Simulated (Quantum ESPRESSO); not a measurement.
## RbCl (Fm-3m): modes at Γ and the response to a field

Which modes does RbCl (Fm-3m) have at the zone centre?

Program: Quantum ESPRESSO 7.5. Level of theory: DFT LDA, scalar-relativistic, plane waves, PseudoDojo norm-conserving pseudopotentials. Results are calculated unless marked as measured.

The database entry behind the starting cell differs from later determinations by our own check (about 0.5 % short), so it need not match the best structure at ambient conditions.

### Step 1. Set-up

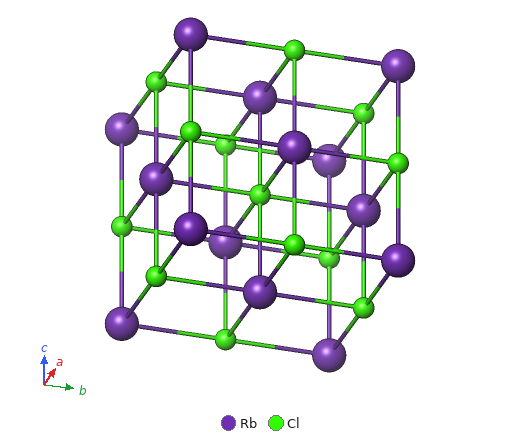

The cell as given, from a free direction (rubidium purple, chlorine green). This picture shows the conventional cell, with its axes. Some periodic images of atoms are drawn too.

### Step 2. A first look

Before anything dear is run, a loose run with smearing shows whether this is a metal and how far the cell is from rest.

Input file probe.in:

```
&control
   calculation = 'scf'
   prefix = 'x'
   outdir = './tmp'
   pseudo_dir = './pseudo'
   tprnfor = .true.
   tstress = .true.
   verbosity = 'high'
/
&system
   ibrav = 0
   nat = 2
   ntyp = 2
   ecutwfc = 56.0
   occupations = 'smearing'
   smearing = 'gaussian'
   degauss = 0.01
/
&electrons
   conv_thr = 1.0d-07
   mixing_beta = 0.7
   electron_maxstep = 100
/
ATOMIC_SPECIES
 Rb     85.4678  Rb.upf
 Cl     35.4500  Cl.upf
CELL_PARAMETERS angstrom
     0.000000000    3.274000000    3.274000000
     3.274000000    0.000000000    3.274000000
     3.274000000    3.274000000    0.000000000
ATOMIC_POSITIONS crystal
 Rb     0.000000000   0.000000000   0.000000000
 Cl     0.500000000   0.500000000   0.500000000
K_POINTS automatic
 6 6 6 0 0 0
```

Launch:

```console
$ OMP_NUM_THREADS=1 mpirun -n 4 pw.x -nk 4 -in probe.in > probe.out
```

What it wrote:

```text
[banners, grids, parts of the stress and lines that vanish by symmetry left out]
Program PWSCF v.7.5
     Message from routine setup:
     using ibrav=0 with symmetry is DISCOURAGED, use correct ibrav instead
[...]
kinetic-energy cutoff     =      56.0000  Ry
     charge density cutoff     =     224.0000  Ry
     scf convergence threshold =      1.0E-07
[...]
Exchange-correlation= SLA  PW   NOGX NOGC
                           (   1   4   0   0   0   0   0)
[...]
48 Sym. Ops., with inversion, found
[...]
(     0          1          0      )
                  (     0          0          1      )
[...]
( -0.0000000  1.0000000  0.0000000 )
                  ( -0.0000000  0.0000000  1.0000000 )
[...]
(     1          0         -1      )
                  (     0          0         -1      )
[...]
(  0.0000000 -1.0000000 -0.0000000 )
[...]
(    -1          1          0      )
                  (     0          1         -1      )
[...]
( -1.0000000  0.0000000 -0.0000000 )
                  ( -0.0000000  1.0000000 -0.0000000 )
[...]
number of k points=    16  Gaussian smearing, width (Ry)=  0.0100
[...]
End of self-consistent calculation
[...]
the Fermi energy is     3.2660 ev
!    total energy              =     -87.30338557 Ry
[...]
convergence has been achieved in   6 iterations
[...]
atom    1 type  1   force =    -0.00000000   -0.00000000   -0.00000000
     atom    2 type  2   force =    -0.00000000   -0.00000000    0.00000000
[...]
Total force =     0.000000     Total SCF correction =     0.000000
[...]
total   stress  (Ry/bohr**3)                   (kbar)     P=      -14.28
[...]
XML data file, charge density, pseudopotentials, collected wavefunctions

   JOB DONE.
```

The job ended after 17 s (4 MPI ranks of Intel Xeon at 2.50GHz (Skylake/Cascade Lake), shared host; 49 s of CPU time).

This step gave:

| Item | Value |
| --- | --- |
| volume per atom | 35.09 Å³ |
| pressure | -1.428 GPa |
| gap on the k-mesh | 4.595 eV |

A gap of 4.6 eV opens on this mesh, so the crystal is taken as an insulator; the start stands at -1.4 GPa.

### Step 3. Relaxation

The relaxation runs at a cutoff a fifth above that of the response, since stress converges more slowly with the basis than frequencies do. Forces and stress are brought to rest with tight thresholds.

Input file relax.in:

```
&control
   calculation = 'vc-relax'
   prefix = 'x'
   outdir = './tmp'
   pseudo_dir = './pseudo'
   tprnfor = .true.
   tstress = .true.
   forc_conv_thr = 2.0d-05
   etot_conv_thr = 1.0d-07
   nstep = 40
/
&system
   ibrav = 0
   nat = 2
   ntyp = 2
   ecutwfc = 67
   occupations = 'fixed'
   nbnd = 10
/
&electrons
   conv_thr = 1.0d-11
   mixing_beta = 0.7
   electron_maxstep = 100
/
&ions
/
&cell
   press_conv_thr = 0.2
/
ATOMIC_SPECIES
 Rb     85.4678  Rb.upf
 Cl     35.4500  Cl.upf
CELL_PARAMETERS angstrom
     0.000000000    3.274000000    3.274000000
     3.274000000    0.000000000    3.274000000
     3.274000000    3.274000000    0.000000000
ATOMIC_POSITIONS crystal
 Rb     0.000000000   0.000000000   0.000000000
 Cl     0.500000000   0.500000000   0.500000000
K_POINTS automatic
 6 6 6 0 0 0
```

Launch:

```console
$ OMP_NUM_THREADS=1 mpirun -n 4 pw.x -nk 4 -in relax.in > relax.out
```

What it wrote:

```text
[banners, grids, parts of the stress and lines that vanish by symmetry left out]
[banner, memory and clock lines left out]
Program PWSCF v.7.5

[...]
kinetic-energy cutoff     =      67.0000  Ry
     charge density cutoff     =     268.0000  Ry
     scf convergence threshold =      1.0E-11
[...]
energy convergence thresh.=      1.0E-07
     force convergence thresh. =      2.0E-05
     press convergence thresh. =      2.0E-01
     Exchange-correlation= SLA  PW   NOGX NOGC
                           (   1   4   0   0   0   0   0)
[...]
48 Sym. Ops., with inversion, found
[...]
number of k points=    16
[...]
c_bands:  1 eigenvalues not converged
[...]
End of self-consistent calculation
[...]
highest occupied, lowest unoccupied level (ev):     0.8756    5.4710
!    total energy              =     -87.30346185 Ry
[...]
convergence has been achieved in  10 iterations
[...]
atom    1 type  1   force =    -0.00000000   -0.00000000    0.00000000
     atom    2 type  2   force =    -0.00000000    0.00000000    0.00000000
     Total force =     0.000000     Total SCF correction =     0.000000
[...]
total   stress  (Ry/bohr**3)                   (kbar)     P=      -14.07
[...]
number of bfgs steps    =   0
[...]
CELL_PARAMETERS (angstrom)
[...]
ATOMIC_POSITIONS (crystal)
Rb               0.0000000000        0.0000000000       -0.0000000000
Cl               0.5000000000        0.5000000000        0.5000000000
[...]
New effective cutoffs (rho, wfc):  268.40   67.30
[...]
End of self-consistent calculation
[...]
highest occupied, lowest unoccupied level (ev):     0.9248    5.5422
!    total energy              =     -87.30377398 Ry
[...]
convergence has been achieved in   7 iterations
[...]
atom    1 type  1   force =     0.00000000    0.00000000    0.00000000
     atom    2 type  2   force =    -0.00000000   -0.00000000   -0.00000000
     Total force =     0.000000     Total SCF correction =     0.000000
[...]
total   stress  (Ry/bohr**3)                   (kbar)     P=      -13.03
[...]
number of bfgs steps    =   1
[...]
WARNING: bfgs curvature condition failed, Theta= 0.868
[...]
CELL_PARAMETERS (angstrom)
[...]
ATOMIC_POSITIONS (crystal)
Rb               0.0000000000        0.0000000000       -0.0000000000
Cl               0.5000000000        0.5000000000        0.5000000000
[...]
New effective cutoffs (rho, wfc):  270.34   67.79
[...]
End of self-consistent calculation
[...]
highest occupied, lowest unoccupied level (ev):     0.9998    5.6506
!    total energy              =     -87.30419347 Ry
[...]
convergence has been achieved in   8 iterations
[...]
atom    1 type  1   force =     0.00000000   -0.00000000   -0.00000000
     atom    2 type  2   force =     0.00000000   -0.00000000   -0.00000000
     Total force =     0.000000     Total SCF correction =     0.000000
[...]
total   stress  (Ry/bohr**3)                   (kbar)     P=      -11.38
[...]
number of bfgs steps    =   2
[...]
CELL_PARAMETERS (angstrom)
[...]
ATOMIC_POSITIONS (crystal)
[...]
New effective cutoffs (rho, wfc):  273.29   68.53
[...]
End of self-consistent calculation
[...]
atom    1 type  1   force =    -0.00000000    0.00000000    0.00000000
     atom    2 type  2   force =     0.00000000   -0.00000000   -0.00000000
     Total force =     0.000000     Total SCF correction =     0.000000
[...]
total   stress  (Ry/bohr**3)                   (kbar)     P=       -4.18
[...]
number of bfgs steps    =   4
[...]
CELL_PARAMETERS (angstrom)
[...]
ATOMIC_POSITIONS (crystal)
[...]
New effective cutoffs (rho, wfc):  281.95   70.70
[...]
highest occupied, lowest unoccupied level (ev):     1.4608    6.3158
!    total energy              =     -87.30532718 Ry
[...]
convergence has been achieved in   8 iterations
[...]
atom    1 type  1   force =     0.00000000    0.00000000    0.00000000
     atom    2 type  2   force =    -0.00000000   -0.00000000    0.00000000
     Total force =     0.000000     Total SCF correction =     0.000000
[...]
total   stress  (Ry/bohr**3)                   (kbar)     P=        0.44
[...]
number of bfgs steps    =   5
[...]
CELL_PARAMETERS (angstrom)
[...]
ATOMIC_POSITIONS (crystal)
[...]
New effective cutoffs (rho, wfc):  281.56   70.60
[...]
highest occupied, lowest unoccupied level (ev):     1.4448    6.2928
!    total energy              =     -87.30532849 Ry
[...]
convergence has been achieved in   7 iterations
[...]
atom    1 type  1   force =     0.00000000    0.00000000    0.00000000
     atom    2 type  2   force =     0.00000000   -0.00000000   -0.00000000
     Total force =     0.000000     Total SCF correction =     0.000000
[...]
total   stress  (Ry/bohr**3)                   (kbar)     P=       -0.02
[...]
number of bfgs steps    =   6
[...]
CELL_PARAMETERS (angstrom)
[...]
ATOMIC_POSITIONS (crystal)
[...]
New effective cutoffs (rho, wfc):  281.57   70.60
[...]
End of self-consistent calculation
[...]
highest occupied, lowest unoccupied level (ev):     1.4455    6.2937
!    total energy              =     -87.30532849 Ry
[...]
convergence has been achieved in   4 iterations
[...]
atom    1 type  1   force =    -0.00000000    0.00000000   -0.00000000
     atom    2 type  2   force =     0.00000000   -0.00000000    0.00000000
     Total force =     0.000000     Total SCF correction =     0.000000
[...]
total   stress  (Ry/bohr**3)                   (kbar)     P=        0.00
[...]
bfgs converged in   8 scf cycles and   7 bfgs steps
[...]
End of BFGS Geometry Optimization
     Final enthalpy           =     -87.3053284908 Ry
     File ./tmp/x.bfgs deleted, as requested
[...]
CELL_PARAMETERS (angstrom)
[...]
ATOMIC_POSITIONS (crystal)
Rb               0.0000000000        0.0000000000       -0.0000000000
Cl               0.5000000000        0.5000000000        0.5000000000
[...]
Final scf calculation at the relaxed structure.
[...]
kinetic-energy cutoff     =      67.0000  Ry
     charge density cutoff     =     268.0000  Ry
     scf convergence threshold =      1.0E-13
[...]
press convergence thresh. =      2.0E-01
     Exchange-correlation= SLA  PW   NOGX NOGC
                           (   1   4   0   0   0   0   0)
[...]
48 Sym. Ops., with inversion, found
[...]
number of k points=    16
[...]
c_bands:  1 eigenvalues not converged
     c_bands:  1 eigenvalues not converged
[...]
End of self-consistent calculation
[...]
highest occupied, lowest unoccupied level (ev):     1.4455    6.2937
!    total energy              =     -87.30532672 Ry
[...]
convergence has been achieved in  11 iterations
[...]
atom    1 type  1   force =     0.00000000    0.00000000    0.00000000
     atom    2 type  2   force =     0.00000000   -0.00000000   -0.00000000
     Total force =     0.000000     Total SCF correction =     0.000000
[...]
total   stress  (Ry/bohr**3)                   (kbar)     P=        0.00
[...]
XML data file, charge density, pseudopotentials, collected wavefunctions
```

Elapsed: 3 min, on 4 MPI ranks.

Step by step:

| step | energy less that of the first step (eV) | largest force (eV/Å) | pressure (GPa) | volume (Å³) |
| --- | --- | --- | --- | --- |
| 1 | 0.0000 | 0.0000 | -1.41 | 70.19 |
| 2 | -0.0042 | 0.0000 | -1.30 | 69.69 |
| 3 | -0.0100 | 0.0000 | -1.14 | 68.94 |
| 4 | -0.0169 | 0.0000 | -0.87 | 67.82 |
| 5 | -0.0236 | 0.0000 | -0.42 | 66.18 |
| 6 | -0.0254 | 0.0000 | 0.04 | 64.72 |
| 7 | -0.0254 | 0.0000 | 0.00 | 64.86 |
| 8 | -0.0254 | 0.0000 | 0.00 | 64.85 |
| 9 | -0.0254 | 0.0000 | 0.00 | 64.85 |

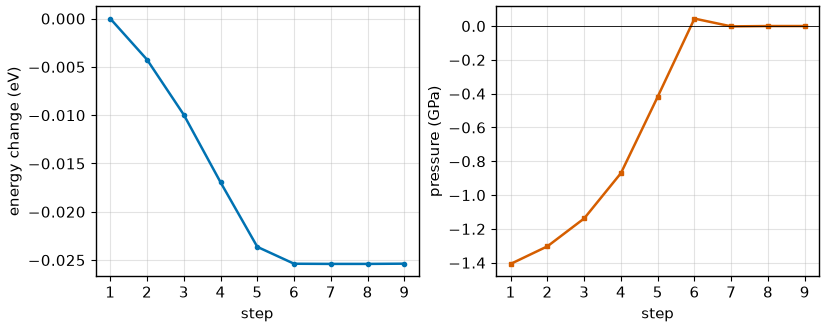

Energy and pressure along the relaxation.

| conventional cell, symmetrised | before | after | change |
| --- | --- | --- | --- |
| a (Å) | 6.548 | 6.378 | -2.6 % |
| b (Å) | 6.548 | 6.378 | -2.6 % |
| c (Å) | 6.548 | 6.378 | -2.6 % |
| volume (Å³/atom) | 35.09 | 32.43 | -7.6 % |

Final coordinates:

```
CELL_PARAMETERS angstrom
0.00000 3.18885 3.18885
3.18885 0.00000 3.18885
3.18885 3.18885 0.00000
ATOMIC_POSITIONS crystal
Rb 0.00000 0.00000 0.00000
Cl 0.50000 0.50000 0.50000
```

The last row of the table of steps is pw.x's closing run on a basis chosen anew for the final cell, so its energy can jump.

This step gave:

```
volume per atom   : 32.43 Å³
pressure          : 0 GPa
gap on the k-mesh : 4.848 eV
```

The volume changes by -7.6 % from the cell with which this run began.

### Step 4. Ground state

Perturbation theory inherits every error of the wavefunctions, so the threshold is set near the limit of the arithmetic. With a gap, occupations are fixed, which also allows the response to an electric field.

Input file scf.in:

```
&control
   calculation = 'scf'
   prefix = 'x'
   outdir = './tmp'
   pseudo_dir = './pseudo'
   tprnfor = .true.
   tstress = .true.
/
&system
   ibrav = 0
   nat = 2
   ntyp = 2
   ecutwfc = 56.0
   occupations = 'fixed'
   nbnd = 10
/
&electrons
   conv_thr = 1.0d-12
   mixing_beta = 0.7
   electron_maxstep = 100
/
ATOMIC_SPECIES
 Rb     85.4678  Rb.upf
 Cl     35.4500  Cl.upf
CELL_PARAMETERS angstrom
     0.000000000    3.188852717    3.188852717
     3.188852717    0.000000000    3.188852717
     3.188852717    3.188852717    0.000000000
ATOMIC_POSITIONS crystal
 Rb     0.000000000   0.000000000   0.000000000
 Cl     0.500000000   0.500000000   0.500000000
K_POINTS automatic
 6 6 6 0 0 0
```

Launch:

```console
$ OMP_NUM_THREADS=1 mpirun -n 4 pw.x -nk 4 -in scf.in > scf.out
```

What it wrote:

```text
[banners, grids, parts of the stress and lines that vanish by symmetry left out]
[banner, memory and clock lines left out]
Program PWSCF v.7.5

[...]
kinetic-energy cutoff     =      56.0000  Ry
     charge density cutoff     =     224.0000  Ry
     scf convergence threshold =      1.0E-12
[...]
Exchange-correlation= SLA  PW   NOGX NOGC
                           (   1   4   0   0   0   0   0)
[...]
48 Sym. Ops., with inversion, found
[...]
number of k points=    16
[...]
End of self-consistent calculation
[...]
highest occupied, lowest unoccupied level (ev):     1.4456    6.2937
!    total energy              =     -87.30525024 Ry
[...]
convergence has been achieved in  10 iterations
[...]
atom    1 type  1   force =    -0.00000000   -0.00000000    0.00000000
     atom    2 type  2   force =    -0.00000000    0.00000000   -0.00000000
     Total force =     0.000000     Total SCF correction =     0.000000
[...]
total   stress  (Ry/bohr**3)                   (kbar)     P=       -0.25
[...]
XML data file, charge density, pseudopotentials, collected wavefunctions
```

Run time: 29 s. Hardware: 4 MPI ranks; 69 s of CPU time.

This step gave:

* pressure: -0.02500 GPa

The cell stands at -0.025 GPa, close enough for phonons.

(Continued in part 2 of 2.)

[Host names and launcher messages were left out of these logs when they were recorded.]

[Logs are printed without paths, hosts, clocks, repeated set-up lines and the standing remarks that a program may print on its own settings, such as how far it seeks lower states.]

[Hosts, paths, dates, database ids (printed as entryN), source tags and the programs' standing remarks are cut or masked in the printed files.]
